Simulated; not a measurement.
**GeH₄ (singlet): one geometry, many settings at scale of all distances = 0.892**

Aim: run GeH₄ (singlet) at one geometry under a spread of methods and options, and see what each costs and gives.

Computed with an electronic-structure code, Gaussian basis. Level: the settings change from run to run.

19 further runs of the same task are left out: 1 for a mislabelled method, 1 for a known fault of the program, 11 that didn't finish, 6 set aside as unsound or not needed.

## (1) What is computed

The geometry derives from a PBE0/def2-TZVP stationary point (not a proven minimum). All distances are scaled together. No spin-orbit coupling is included. The filled d shell of Ge may be among the frozen orbitals whatever the setting's name suggests; the logs give the count.

5 atoms, charge 0, spin multiplicity 1.

Atoms are counted from 1 here; the program's logs count them from 0.

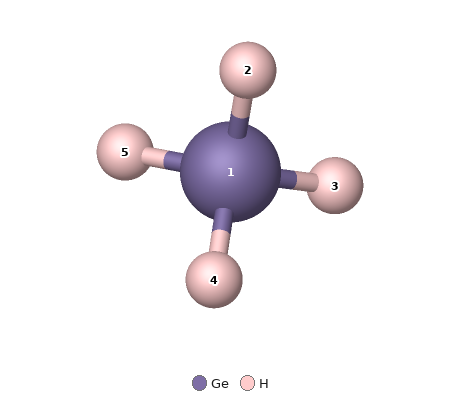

The geometry (germanium purple, hydrogen pink); atoms are numbered from 1 in the order of the file.

## (2) CCSDT on UHF/6-31G

File in.yaml:

```yaml
crystal:
  periodic: [false, false, false]
  atoms:
    - {symbol: Ge, position_ang: [0.000000, 0.000000, 0.000000]}
    - {symbol: H, position_ang: [0.788817, 0.791381, 0.790354]}
    - {symbol: H, position_ang: [-0.791994, -0.788547, 0.790010]}
    - {symbol: H, position_ang: [-0.788372, 0.788986, -0.793188]}
    - {symbol: H, position_ang: [0.791549, -0.791820, -0.787176]}
basis:
  gaussian: {orbitals: 6-31G, point_charges: [{charge: -0.50, position_ang: [5.388, 0.441, -0.877]}]}
magnetization: {spin_polarized: true, initial_magnetization: 0}
correlation: {method: ccsdt, electrons: outside_noble_gas}
scf: {lower_state_search: off}
```

On the command line:

```bash
dft run in.yaml --threads 1 --pin off --events-out ev --progress --plain --max-ram 2393MiB
```

The program printed:

```text
Functional definition: HF
  name "HF"
  cite "Fock, Z. Phys. 61, 126 (1930) doi:10.1007/BF01340294"
  parent pbe
  exchange = exact_x
  correlation = 0
these checks for a lower state are left out or cut short: stability, starts, cluster_reference, orbital_swaps, neighbouring_geometries, increment
678 factors; integrals over basis functions are off by at most 6.5e-8 eV
mean field evaluation 1: about -56524.9531 eV, gradient 6.9e0 eV
mean field evaluation 2: about -56524.9911 eV, gradient 7.0e0 eV
mean field evaluation 4: about -56525.3404 eV, gradient 1.0e0 eV
mean field evaluation 8: about -56525.3429 eV, gradient 1.6e-4 eV
mean field -56525.34294406 eV, -2077.2680389405 hartree, gradient 1.0e-6 eV, S^2 0.000000; 0 other end points of the search recorded, 0 dependent functions left out
14 core orbitals not correlated: weight in the atoms' cores, before any rotation towards them, 0.996 or more for the frozen orbitals, at most 0.002 for the correlated occupied ones
reference -56525.34294406 eV, -2077.2680389405 hartree; 4, 4 occupied and 19, 19 virtual orbitals, 678 factors
second order -1.57702201 eV of doubles, -0.00000000 eV of singles
cycle   1  -1.95121512 eV  change   -3.7e-1 eV  update   4.7e-2
cycle   2  -2.14024999 eV  change   -1.9e-1 eV  update   1.9e-2
cycle   3  -2.14556492 eV  change   -5.3e-3 eV  update   3.6e-3
cycle   4  -2.14569408 eV  change   -1.3e-4 eV  update   8.4e-4
cycle   5  -2.14549507 eV  change    2.0e-4 eV  update   2.0e-4
cycle   6  -2.14541694 eV  change    7.8e-5 eV  update   3.8e-5
cycle   7  -2.14543040 eV  change   -1.3e-5 eV  update   1.1e-5
cycle   8  -2.14543368 eV  change   -3.3e-6 eV  update   2.6e-6
cycle   9  -2.14543283 eV  change    8.5e-7 eV  update   5.3e-7
Total energy: -56527.48837689 eV, -2077.3468821428 hartree
Checks for a lower state left out: stability, starts, cluster_reference, orbital_swaps, neighbouring_geometries, increment
```

Run time: 1.2 s. Hardware: 1 thread of Arm Neoverse V1, shared host.

From the report: ⟨S²⟩ of the determinant 0.000 (pure singlet: 0.00); correlation -2.1454 eV; T1 0.008; largest double amplitude 0.04.

## (3) BCCD on UHF/6-31G

Edit in.yaml of step 2 so:

```diff
@@ -9,5 +9,5 @@
 basis:
-  gaussian: {orbitals: 6-31G, point_charges: [{charge: -0.50, position_ang: [5.388, 0.441, -0.877]}]}
+  gaussian: {orbitals: 6-31G}
 magnetization: {spin_polarized: true, initial_magnetization: 0}
-correlation: {method: ccsdt, electrons: outside_noble_gas}
-scf: {lower_state_search: off}
+correlation: {method: bccd, electrons: valence, diis_vectors: 4}
+output: {forces: true}
```

Same command.

The program printed, cut to the lines that bear on the results:

```text
Functional definition: HF
  name "HF"
  cite "Fock, Z. Phys. 61, 126 (1930) doi:10.1007/BF01340294"
  parent pbe
[...]
378 factors; integrals over basis functions are off by at most 6.5e-4 eV
[...]
mean field -56525.33616539 eV, -2077.2677898292 hartree, gradient 5.5e-6 eV, S^2 0.000000; 0 other end points of the search recorded, 0 dependent functions left out
9 core orbitals not correlated: weight in the atoms' cores, before any rotation towards them, 1.000 or more for the frozen orbitals, at most 0.000 for the correlated occupied ones
reference -56525.33616539 eV, -2077.2677898292 hartree; 9, 9 occupied and 19, 19 virtual orbitals, 378 factors
second order -5.96663625 eV of doubles, -0.00000000 eV of singles
cycle   1  -5.86619501 eV  change    1.0e-1 eV  update   5.3e-2
[...]
cycle   9  -6.11728825 eV  change   -3.3e-6 eV  update   1.7e-6
[...]
Total energy: -56531.45345365 eV, -2077.4925960261 hartree
Atom 0 at     0.000000     0.000000     0.000000 Å, force    -0.000000     0.000000     0.000007 eV/Å
Atom 1 at     0.788817     0.791381     0.790354 Å, force     2.522603     2.530803     2.527518 eV/Å
Atom 2 at    -0.791994    -0.788547     0.790010 Å, force    -2.532763    -2.521738     2.526417 eV/Å
Atom 3 at    -0.788372     0.788986    -0.793188 Å, force    -2.521184     2.523146    -2.536583 eV/Å
Atom 4 at     0.791549    -0.791820    -0.787176 Å, force     2.531344    -2.532210    -2.517359 eV/Å
Dipole moment:     0.000000     0.000000    -0.000000 e Å
```

Wall time 1.9 s (1 thread of Arm Neoverse V1, shared host).

From the report: ⟨S²⟩ of the determinant 0.000 (pure singlet: 0.00); correlation -6.1173 eV; largest double amplitude 0.04.

## (4) CCSD on UHF/cc-pVDZ

Edit in.yaml of step 3 so:

```diff
@@ -9,5 +9,5 @@
 basis:
-  gaussian: {orbitals: 6-31G}
+  gaussian: {orbitals: cc-pVDZ}
 magnetization: {spin_polarized: true, initial_magnetization: 0}
-correlation: {method: bccd, electrons: valence, diis_vectors: 4}
-output: {forces: true}
+correlation: {method: ccsd, electrons: all}
+accuracy: high
```

Same command.

The program printed, cut to the lines that bear on the results:

```text
Functional definition: HF
  name "HF"
  cite "Fock, Z. Phys. 61, 126 (1930) doi:10.1007/BF01340294"
  parent pbe
[...]
1057 factors; integrals over basis functions are off by at most 4.8e-9 eV
[...]
mean field -56534.23449856 eV, -2077.5947975418 hartree, gradient 1.4e-8 eV, S^2 0.000000; 0 other end points of the search recorded, 0 dependent functions left out
reference -56534.23449856 eV, -2077.5947975418 hartree; 18, 18 occupied and 29, 29 virtual orbitals, 1057 factors
second order -4.02425412 eV of doubles, -0.00000000 eV of singles
cycle   1  -4.52702037 eV  change   -5.0e-1 eV  update   5.5e-2
[...]
cycle  15  -4.74858949 eV  change   -2.1e-9 eV  update   3.0e-9
Total energy: -56538.98308806 eV, -2077.7693049870 hartree
```

Wall time 4.7 s (1 thread of Arm Neoverse V1, shared host).

From the report: ⟨S²⟩ of the determinant 0.000 (pure singlet: 0.00); correlation -4.7486 eV; T1 0.005; largest double amplitude 0.03.

## (5) CCSD(T) on RHF/6-31G

Edit in.yaml of step 4 so:

```diff
@@ -9,5 +9,6 @@
 basis:
-  gaussian: {orbitals: cc-pVDZ}
-magnetization: {spin_polarized: true, initial_magnetization: 0}
-correlation: {method: ccsd, electrons: all}
+  gaussian: {orbitals: 6-31G}
+magnetization: {spin_polarized: false}
+correlation: {method: ccsd_t, electrons: outside_noble_gas}
 accuracy: high
+scf: {omitted_lower_state_checks: [cluster_reference]}
```

The command is unchanged.

The program printed, cut to the lines that bear on the results:

```text
Functional definition: HF
  name "HF"
  cite "Fock, Z. Phys. 61, 126 (1930) doi:10.1007/BF01340294"
  parent pbe
[...]
681 factors; integrals over basis functions are off by at most 3.4e-9 eV
[...]
mean field -56525.33671457 eV, -2077.2678100112 hartree, gradient 1.0e-8 eV, S^2 0.000000; 0 other end points of the search recorded, 0 dependent functions left out
14 core orbitals not correlated: weight in the atoms' cores, before any rotation towards them, 0.996 or more for the frozen orbitals, at most 0.002 for the correlated occupied ones
reference -56525.33671457 eV, -2077.2678100112 hartree; 4, 4 occupied and 19, 19 virtual orbitals, 681 factors
second order -1.57699301 eV of doubles, -0.00000000 eV of singles
cycle   1  -1.95118402 eV  change   -3.7e-1 eV  update   4.6e-2
[...]
cycle  15  -2.11837844 eV  change  -8.3e-10 eV  update  4.9e-10
perturbative correction -0.02088339 eV, -0.0007674506 hartree
Total energy: -56527.47597641 eV, -2077.3464264337 hartree
Checks for a lower state left out: cluster_reference
```

Wall time 0.57 s (1 thread of Arm Neoverse V1, shared host).

From the report: correlation -2.1393 eV; T1 0.008; largest double amplitude 0.04.

## (6) HF/6-31G*

Edit in.yaml of step 5 so:

```diff
@@ -9,6 +9,5 @@
 basis:
-  gaussian: {orbitals: 6-31G}
-magnetization: {spin_polarized: false}
-correlation: {method: ccsd_t, electrons: outside_noble_gas}
-accuracy: high
-scf: {omitted_lower_state_checks: [cluster_reference]}
+  gaussian: {orbitals: "6-31G*"}
+magnetization: {spin_polarized: true, initial_magnetization: 0}
+hamiltonian: {xc: hf}
+output: {orbitals: {seedname: orbitals}}
```

The command is unchanged.

The program printed:

```text
Functional definition: HF
  name "HF"
  cite "Fock, Z. Phys. 61, 126 (1930) doi:10.1007/BF01340294"
  parent pbe
  exchange = exact_x
  correlation = 0
438 factors; integrals over basis functions are off by at most 2.9e-4 eV
mean field evaluation 1: about -56526.6336 eV, gradient 6.9e0 eV
mean field evaluation 2: about -56526.6343 eV, gradient 6.9e0 eV
mean field evaluation 4: about -56527.0456 eV, gradient 1.2e0 eV
mean field evaluation 8: about -56527.0491 eV, gradient 1.2e-5 eV
mean field -56527.04906981 eV, -2077.3307379057 hartree, gradient 1.3e-5 eV, S^2 0.000000; 0 other end points of the search recorded, 0 dependent functions left out
reference -56527.04906981 eV, -2077.3307379057 hartree; 18, 18 occupied and 25, 25 virtual orbitals, 438 factors
Total energy: -56527.04906981 eV, -2077.3307379057 hartree
```

Run time: 0.42 s. Hardware: 1 thread of Arm Neoverse V1, shared host.

From the report: ⟨S²⟩ of the determinant 0.000 (pure singlet: 0.00).

## (7) CCSDT on UHF/def2-mTZVP

Edit in.yaml of step 6 so:

```diff
@@ -9,5 +9,6 @@
 basis:
-  gaussian: {orbitals: "6-31G*"}
+  gaussian: {orbitals: def2-mTZVP}
 magnetization: {spin_polarized: true, initial_magnetization: 0}
-hamiltonian: {xc: hf}
-output: {orbitals: {seedname: orbitals}}
+hamiltonian: {pseudopotentials: {relativity: none}}
+correlation: {method: ccsdt, electrons: outside_noble_gas}
+scf: {lower_state_search: light}
```

Launched as before.

The program printed, cut to the lines that bear on the results:

```text
Functional definition: HF
  name "HF"
  cite "Fock, Z. Phys. 61, 126 (1930) doi:10.1007/BF01340294"
  parent pbe
[...]
784 factors; integrals over basis functions are off by at most 2.1e-7 eV
[...]
mean field -56534.91883243 eV, -2077.6199463475 hartree, gradient 1.5e-6 eV, S^2 0.000000; 0 other end points of the search recorded, 0 dependent functions left out
14 core orbitals not correlated: weight in the atoms' cores, before any rotation towards them, 0.999 or more for the frozen orbitals, at most 0.001 for the correlated occupied ones
reference -56534.91883243 eV, -2077.6199463475 hartree; 4, 4 occupied and 30, 30 virtual orbitals, 784 factors
second order -2.34566231 eV of doubles, -0.00000000 eV of singles
cycle   1  -2.77346165 eV  change   -4.3e-1 eV  update   5.4e-2
[...]
cycle  10  -3.02159443 eV  change    4.1e-7 eV  update   3.4e-7
Total energy: -56537.94042686 eV, -2077.7309878947 hartree
```

Wall time 2.9 s (1 thread of Arm Neoverse V1, shared host).

From the report: ⟨S²⟩ of the determinant 0.000 (pure singlet: 0.00); correlation -3.0216 eV; T1 0.013; largest double amplitude 0.03.

## (8) CISD/6-31G

Edit in.yaml of step 7 so:

```diff
@@ -9,6 +9,3 @@
 basis:
-  gaussian: {orbitals: def2-mTZVP}
-magnetization: {spin_polarized: true, initial_magnetization: 0}
-hamiltonian: {pseudopotentials: {relativity: none}}
-correlation: {method: ccsdt, electrons: outside_noble_gas}
-scf: {lower_state_search: light}
+  gaussian: {orbitals: 6-31G}
+correlation: {active_space: {ras: {orbitals: [9, 0, 19], electrons: 18, max_holes: 2, max_particles: 2}, fixed_orbitals: true}}
```

The command is unchanged.

The program printed:

```text
Functional definition: HF
  name "HF"
  cite "Fock, Z. Phys. 61, 126 (1930) doi:10.1007/BF01340294"
  parent pbe
  exchange = exact_x
  correlation = 0
378 factors; integrals over basis functions are off by at most 6.5e-4 eV
mean field evaluation 1: about -56524.9887 eV, gradient 9.8e0 eV
mean field evaluation 2: about -56524.9916 eV, gradient 9.8e0 eV
mean field evaluation 4: about -56525.3338 eV, gradient 1.4e0 eV
mean field evaluation 8: about -56525.3362 eV, gradient 3.3e-7 eV
mean field -56525.33616539 eV, -2077.2677898292 hartree, gradient 7.9e-6 eV, S^2 0.000000; 0 other end points of the search recorded, 0 dependent functions left out
reference -56525.33616539 eV, -2077.2677898292 hartree; 18, 18 occupied and 19, 19 virtual orbitals, 378 factors
state -56531.13157890 eV, -2077.4807673473 hartree
Total energy: -56531.13157890 eV, -2077.4807673473 hartree
```

It took 1.2 s on 1 thread of Arm Neoverse V1, shared host.

From the report: 10,880 determinants.

## (9) CASCI(2,5)/6-31G*

Edit in.yaml of step 8 so:

```diff
@@ -9,3 +9,5 @@
 basis:
-  gaussian: {orbitals: 6-31G}
-correlation: {active_space: {ras: {orbitals: [9, 0, 19], electrons: 18, max_holes: 2, max_particles: 2}, fixed_orbitals: true}}
+  gaussian: {orbitals: "6-31G*", point_charges: [{charge: 0.50, position_ang: [3.886, -0.165, 0.752]}]}
+correlation: {active_space: {window: {electrons: 2, orbitals: 5}, fixed_orbitals: true, states: [{multiplicity: 1, weights: [1, 1, 0.5]}]}}
+scf: {lower_state_search: off}
+output: {forces: true}
```

The command is unchanged.

The program printed, cut to the lines that bear on the results:

```text
Functional definition: HF
  name "HF"
  cite "Fock, Z. Phys. 61, 126 (1930) doi:10.1007/BF01340294"
  parent pbe
[...]
770 factors; integrals over basis functions are off by at most 6.3e-8 eV
[...]
mean field -56527.07129221 eV, -2077.3315545638 hartree, gradient 2.7e-6 eV, S^2 0.000000; 0 other end points of the search recorded, 0 dependent functions left out
reference -56527.07129221 eV, -2077.3315545638 hartree; 18, 18 occupied and 25, 25 virtual orbitals, 770 factors
state -56527.09286883 eV, -2077.3323474898 hartree
state -56515.21034140 eV, -2076.8956726610 hartree
state -56515.10078675 eV, -2076.8916466020 hartree
[...]
Total energy: -56519.94144144 eV, -2077.0695373807 hartree
Atom 0 at     0.000000     0.000000     0.000000 Å, force     3.685502     3.525319    -3.551123 eV/Å
Atom 1 at     0.788817     0.791381     0.790354 Å, force     2.294104     1.980825     3.020879 eV/Å
Atom 2 at    -0.791994    -0.788547     0.790010 Å, force    -4.508664    -4.176944     3.964823 eV/Å
Atom 3 at    -0.788372     0.788986    -0.793188 Å, force    -3.680434     1.999233    -1.706607 eV/Å
Atom 4 at     0.791549    -0.791820    -0.787176 Å, force     2.400473    -3.308363    -1.701104 eV/Å
Dipole moment:    -0.566249    -0.076209     0.019629 e Å
Checks for a lower state left out: starts, cluster_reference, orbital_swaps, neighbouring_geometries, increment
```

Wall time 1.1 s (1 thread of Arm Neoverse V1, shared host).

From the report: 25 determinants; active occupations (of the averaged states) 1.40, 0.40, 0.20, 0.00, 0.00.

## (10) CCSD(T) on UHF/6-31G

File in.yaml:

```yaml
crystal:
  periodic: [false, false, false]
  atoms:
    - {symbol: Ge, position_ang: [0.000000, 0.000000, 0.000000]}
    - {symbol: H, position_ang: [0.788817, 0.791381, 0.790354]}
    - {symbol: H, position_ang: [-0.791994, -0.788547, 0.790010]}
    - {symbol: H, position_ang: [-0.788372, 0.788986, -0.793188]}
    - {symbol: H, position_ang: [0.791549, -0.791820, -0.787176]}
basis:
  gaussian: {orbitals: 6-31G}
magnetization: {spin_polarized: true, initial_magnetization: 0}
correlation: {method: ccsd_t, electrons: valence, diis_vectors: 2}
output: {forces: true}
```

Launched as before.

The program printed, cut to the lines that bear on the results:

```text
Functional definition: HF
  name "HF"
  cite "Fock, Z. Phys. 61, 126 (1930) doi:10.1007/BF01340294"
  parent pbe
[...]
378 factors; integrals over basis functions are off by at most 6.5e-4 eV
[...]
mean field -56525.33616539 eV, -2077.2677898292 hartree, gradient 5.5e-6 eV, S^2 0.000000; 0 other end points of the search recorded, 0 dependent functions left out
9 core orbitals not correlated: weight in the atoms' cores, before any rotation towards them, 1.000 or more for the frozen orbitals, at most 0.000 for the correlated occupied ones
reference -56525.33616539 eV, -2077.2677898292 hartree; 9, 9 occupied and 19, 19 virtual orbitals, 378 factors
second order -5.96663625 eV of doubles, -0.00000000 eV of singles
cycle   1  -5.87365526 eV  change    9.3e-2 eV  update   5.3e-2
[...]
cycle  10  -6.12456564 eV  change    2.1e-6 eV  update   2.3e-6
perturbative correction -0.06436055 eV, -0.0023652065 hartree
[...]
Total energy: -56531.52509158 eV, -2077.4952286717 hartree
Atom 0 at     0.000000     0.000000     0.000000 Å, force    -0.000000     0.000000     0.000006 eV/Å
Atom 1 at     0.788817     0.791381     0.790354 Å, force     2.522750     2.530950     2.527666 eV/Å
Atom 2 at    -0.791994    -0.788547     0.790010 Å, force    -2.532911    -2.521885     2.526564 eV/Å
Atom 3 at    -0.788372     0.788986    -0.793188 Å, force    -2.521331     2.523293    -2.536731 eV/Å
Atom 4 at     0.791549    -0.791820    -0.787176 Å, force     2.531491    -2.532358    -2.517505 eV/Å
Dipole moment:     0.000000    -0.000000    -0.000000 e Å
```

Wall time 2.1 s (1 thread of Arm Neoverse V1, shared host).

From the report: ⟨S²⟩ of the determinant 0.000 (pure singlet: 0.00); correlation -6.1889 eV; T1 0.007; largest double amplitude 0.04.

## (11) The runs in one table

Where basis and cores are those of an earlier FCI/6-31G run (-56527.4825 eV), and the state is the same kind, the miss against it is given.

| level | correlated | functions | energy (eV) | from FCI (meV) | time |
| --- | --- | --- | --- | --- | --- |
| CCSDT on UHF/6-31G (beside a point charge) | outside noble gas | 37 | -56527.4884 |  | 1.2 s |
| BCCD on UHF/6-31G | valence | 37 | -56531.4535 |  | 1.9 s |
| CCSD on UHF/cc-pVDZ | all | 47 | -56538.9831 |  | 4.7 s |
| CCSD(T) on RHF/6-31G | outside noble gas | 37 | -56527.4760 | 6.5 | 0.57 s |
| HF/6-31G* |  | 43 | -56527.0491 |  | 0.42 s |
| CCSDT on UHF/def2-mTZVP | outside noble gas | 48 | -56537.9404 |  | 2.9 s |
| CISD/6-31G | valence | 37 | -56531.1316 |  | 1.2 s |
| CASCI(2,5)/6-31G* (mean of several states, beside a point charge) |  | 43 | -56519.9414 |  | 1.1 s |
| CCSD(T) on UHF/6-31G | valence | 37 | -56531.5251 |  | 2.1 s |

## (12) Outcome

| quantity | value |
| --- | --- |
| runs | 9 |
| quickest | HF/6-31G*, 0.42 s |
| slowest | CCSD on UHF/cc-pVDZ, 4.7 s |

In words: Total energies in different bases, with other cores or another treatment of relativity can't be set against each other. CCSD on UHF/cc-pVDZ took 11 times as long as HF/6-31G*; the jobs differ in more than the method.
